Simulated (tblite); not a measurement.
# C3H9N (trimethylamine): GFN1-xTB

What is the energy difference between two shapes of C3H9N (trimethylamine) at GFN1-xTB? 

Program for the calculation: tblite 0.8.0.

10 further runs of the same task are left out: 10 set aside as unsound or not needed.

**The experiment to reproduce.**

From NIST CCCBDB, for the gas: dipole moment 0.61 D.

The results are compared with them further down.

## Step 1: The structure to begin with

C3H9N has 13 atoms, charge 0, and is taken as a singlet. SMILES: `CN(C)C`. Geometry: optimised at GFN1-xTB.

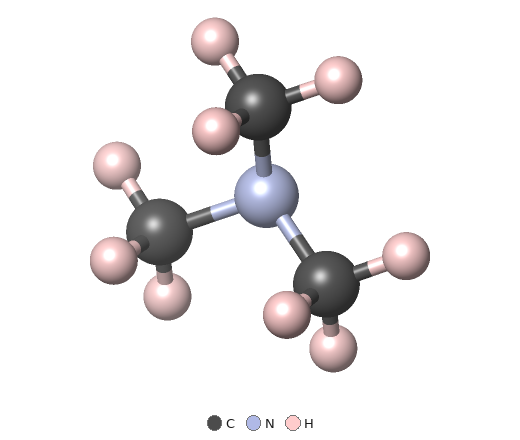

The structure, seen from a chosen angle (carbon dark grey, nitrogen light blue, hydrogen pink).

## Step 2: The harmonic vibrations at GFN1-xTB

File start.xyz:

```xyz
13

C     -0.523464     1.013173    -0.789607
N     -0.461770    -0.039026     0.230371
C      0.548306     0.300935     1.238069
C     -0.129721    -1.322972    -0.396135
H     -1.293917     0.753458    -1.515852
H     -0.793100     1.953433    -0.308265
H      0.437184     1.133736    -1.307816
H      0.272416     1.245649     1.706984
H      1.548792     0.394723     0.795180
H      0.563064    -0.480576     1.998008
H     -0.902717    -1.568547    -1.124594
H     -0.110533    -2.094730     0.373606
H      0.845460    -1.289256    -0.899927
```

File run.py:

```python
import json
import numpy as np
from tblite.interface import Calculator
from tblite.interface import symbols_to_numbers
from ase.data import atomic_masses

symbols = list(map(str, np.loadtxt("start.xyz", skiprows=2, usecols=0, dtype=str, ndmin=1)))
numbers = np.array(symbols_to_numbers(symbols))
positions = np.loadtxt("start.xyz", skiprows=2, usecols=(1, 2, 3), ndmin=2) / 0.529177210903

calc = Calculator("GFN1-xTB", numbers, positions, charge=0, uhf=0)
calc.set("verbosity", 0)
calc.set("accuracy", 0.01)
wfn = calc.singlepoint()
h = 0.005  # bohr
n = positions.size
H, D = np.zeros((n, n)), np.zeros((n, 3))
for a in range(n):
    g, d = [], []
    for sign in (1, -1):
        x = positions.ravel().copy()
        x[a] += sign * h
        calc.update(x.reshape(-1, 3))
        y = calc.singlepoint()
        g.append(y.get('gradient').ravel())
        d.append(y.get('dipole'))
    H[a], D[a] = (g[0] - g[1]) / (2 * h), (d[0] - d[1]) / (2 * h)
mass = np.repeat(atomic_masses[numbers], 3)
H = (H + H.T) / 2 / np.sqrt(np.outer(mass, mass))
# project out translations and rotations
com = positions - atomic_masses[numbers] @ positions / atomic_masses[numbers].sum()
T = [np.tile(v, len(numbers)) for v in np.eye(3)] + [np.cross(com, v).ravel() for v in np.eye(3)]
U, sv, _ = np.linalg.svd((np.array(T) * np.sqrt(mass)).T)
Q = U[:, (sv > 1e-3 * sv.max()).sum():]
w, V = np.linalg.eigh(Q.T @ H @ Q)
freq = np.sign(w) * np.sqrt(np.abs(w)) * 5140.487
inten = (((Q @ V).T / np.sqrt(mass)) @ D) ** 2
inten = inten.sum(axis=1) * 974.88
print(f"E = {wfn.get('energy'):.8f} Eh, max gradient {np.abs(wfn.get('gradient')).max():.2e} Eh/bohr")
print("mode   frequency/cm^-1   IR/(km/mol)")
for i, (v, s) in enumerate(zip(freq, inten), 1):
    print(f"{i:4d} {v:14.2f} {s:14.3f}")
zpe = freq[freq > 0].sum() / 2 / 219474.63
print(f"imaginary modes: {(freq < -10).sum()}, zero-point energy {zpe:.6f} Eh = {zpe * 2625.4996:.4f} kJ/mol")
out = {k: np.asarray(wfn.get(k)).tolist() for k in ("energy", "gradient", "charges", "dipole", "orbital-energies", "orbital-occupations")}
out.update(symbols=symbols, positions=(positions * 0.529177210903).tolist(), frequencies=freq.tolist(), intensities=inten.tolist(), zpe=zpe)
json.dump(out, open("results.json", "w"))
```

Started as:

```console
$ python run.py
```

Output:

```text
E = -14.37680191 Eh, max gradient 2.60e-05 Eh/bohr
mode   frequency/cm^-1   IR/(km/mol)
   1         178.40          0.000
   2         220.16          0.191
   3         220.16          0.191
   4         395.64         12.855
   5         407.36          1.522
   6         407.37          1.522
   7         850.11         19.696
   8        1024.51         10.548
   9        1024.52         10.548
  10        1038.93          0.000
  11        1077.47          2.570
  12        1077.48          2.570
  13        1206.75          3.666
  14        1252.94          0.218
  15        1252.95          0.218
  16        1389.46          4.971
  17        1389.46          4.972
  18        1403.12          0.356
  19        1470.21          1.240
  20        1470.22          1.257
  21        1470.97          0.000
  22        1475.89         11.794
  23        1475.89         11.784
  24        1480.77         18.064
  25        2951.91         12.900
  26        2951.92         12.902
  27        2955.85         96.415
  28        3050.83         12.204
  29        3050.83         12.203
  30        3052.50         28.294
  31        3078.02          0.000
  32        3081.14         31.845
  33        3081.14         31.831
imaginary modes: 0, zero-point energy 0.118271 Eh = 310.5200 kJ/mol
```

Wall time 0.4 s (1 thread of Arm Neoverse V2, shared host).

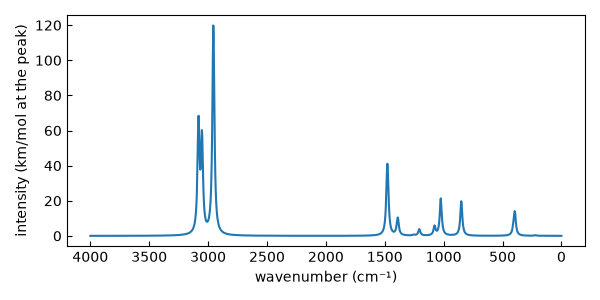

Harmonic infrared spectrum, unscaled, lines broadened by 10 cm⁻¹.

## Step 3: The distorted shape: energy and gradient at GFN1-xTB

File run.py:

```python
"""GFN1-xTB energy and gradient"""
import json
import numpy as np
from tblite.interface import Calculator

symbols = ["C", "N", "C", "C", "H", "H", "H", "H", "H", "H", "H", "H", "H"]
numbers = np.array([6, 7, 6, 6, 1, 1, 1, 1, 1, 1, 1, 1, 1])
positions = np.array([
    [-0.481651, 0.863534, -0.853477],
    [-0.381931, -0.177306, 0.139443],
    [0.581879, 0.156774, 1.158593],
    [-0.090931, -1.454626, -0.463047],
    [-1.256421, 0.611324, -1.581257],
    [-0.757221, 1.807494, -0.377497],
    [0.464609, 1.023184, -1.404537],
    [0.266300, 1.241860, 1.707720],
    [1.608819, 0.262454, 0.760113],
    [0.597129, -0.620446, 1.926223],
    [-0.865561, -1.708796, -1.190307],
    [-0.075851, -2.233276, 0.303123],
    [0.884859, -1.470846, -0.984717],
]) / 0.529177210903  # angstrom to bohr

xtb = Calculator("GFN1-xTB", numbers, positions, charge=0, uhf=0)
xtb.set("verbosity", 0)
xtb.set("accuracy", 0.1)
xtb.add("spin-polarization", 1.0)
res = xtb.singlepoint()

print(f"Total energy: {res.get('energy') * 2625.4996:.8f} kJ/mol")
eps = np.atleast_2d(res.get("orbital-energies")) * 27.211386
occ = np.atleast_2d(res.get("orbital-occupations"))
filled = occ.sum(axis=0) if eps.shape[0] == 1 else occ[0]
homo = np.nonzero(filled > 0.5)[0].max()
print(f"HOMO {eps[0, homo]:.4f} eV")
if homo + 1 < eps.shape[1]:
    print(f"LUMO {eps[0, homo + 1]:.4f} eV, gap {eps[0, homo + 1] - eps[0, homo]:.4f} eV")
mu = res.get("dipole") * 2.541746
print(f"Dipole moment: {np.linalg.norm(mu):.4f} D, components " + " ".join(f"{c:.4f}" for c in mu))
q = res.get("charges")
g = res.get("gradient")
print("atom     charge      dE/dx        dE/dy        dE/dz   (Eh/bohr)")
for i, s in enumerate(symbols):
    print(f"{s:<2}{i + 1:<3} {q[i]:9.4f} {g[i, 0]:12.7f} {g[i, 1]:12.7f} {g[i, 2]:12.7f}")
print(f"gradient norm {np.linalg.norm(g):.6f} Eh/bohr")
out = {k: np.asarray(res.get(k)).tolist() for k in ("energy", "gradient", "charges", "dipole", "orbital-energies", "orbital-occupations")}
out.update(symbols=symbols, positions=(positions * 0.529177210903).tolist())
json.dump(out, open("results.json", "w"))
```

Started as:

```console
$ python run.py
```

Output:

```text
Total energy: -37711.40959426 kJ/mol
HOMO -10.3984 eV
LUMO -3.4340 eV, gap 6.9644 eV
Dipole moment: 1.3291 D, components 1.1658 -0.0199 -0.6380
atom     charge      dE/dx        dE/dy        dE/dz   (Eh/bohr)
C 1      0.0588   -0.0024807   -0.0124184    0.0138620
N 2     -0.3292    0.0136346   -0.0026481   -0.0094608
C 3      0.0712    0.0002034   -0.0507268   -0.0321521
C 4      0.0596   -0.0078853    0.0146273    0.0081368
H 5      0.0207    0.0000158    0.0011905   -0.0013348
H 6      0.0215    0.0000698    0.0014762   -0.0012369
H 7      0.0091    0.0017071    0.0015792   -0.0023055
H 8      0.0046   -0.0154519    0.0568158    0.0291195
H 9      0.0097    0.0046214   -0.0024242   -0.0009845
H 10     0.0210    0.0023709   -0.0026285   -0.0001088
H 11     0.0220    0.0004162   -0.0017363   -0.0011460
H 12     0.0215    0.0005853   -0.0015123   -0.0006833
H 13     0.0096    0.0021933   -0.0015943   -0.0017057
gradient norm 0.094738 Eh/bohr
```

It took 0.12 s on 1 thread of Arm Neoverse V2, shared host.

## Step 4: Summary of results

At GFN1-xTB:

| quantity | value |
| --- | --- |
| first shape: total energy | -14.37680 Eh |
| first shape: dipole moment | 1.45 D |
| first shape: HOMO energy | -10.52 eV |
| first shape: LUMO energy | -3.37 eV |
| first shape: HOMO–LUMO gap | 7.15 eV |
| first shape: largest force on an atom | 0.001 eV/Å |
| first shape: lowest harmonic wavenumber | 178 cm⁻¹ |
| first shape: highest harmonic wavenumber | 3081 cm⁻¹ |
| first shape: zero-point energy | 310.5 kJ/mol |
| distorted shape: total energy | -14.36352 Eh |
| distorted shape: dipole moment | 1.33 D |
| distorted shape: HOMO energy | -10.40 eV |
| distorted shape: LUMO energy | -3.43 eV |
| distorted shape: HOMO–LUMO gap | 6.96 eV |
| distorted shape: largest force on an atom | 3.378 eV/Å |
| energy change with the atoms displaced | 0.361 eV |

In words: With the atoms displaced the energy rises by 0.36 eV (8.3 kcal/mol). All 33 modes (first shape) are real, so the shape is a minimum at this level. The measured dipole moment is 0.61 D (NIST CCCBDB); the computed value is 0.84 D (138 %) too high. Mulliken charges (distorted shape) run from -0.33 on N2 to +0.07 on C3.
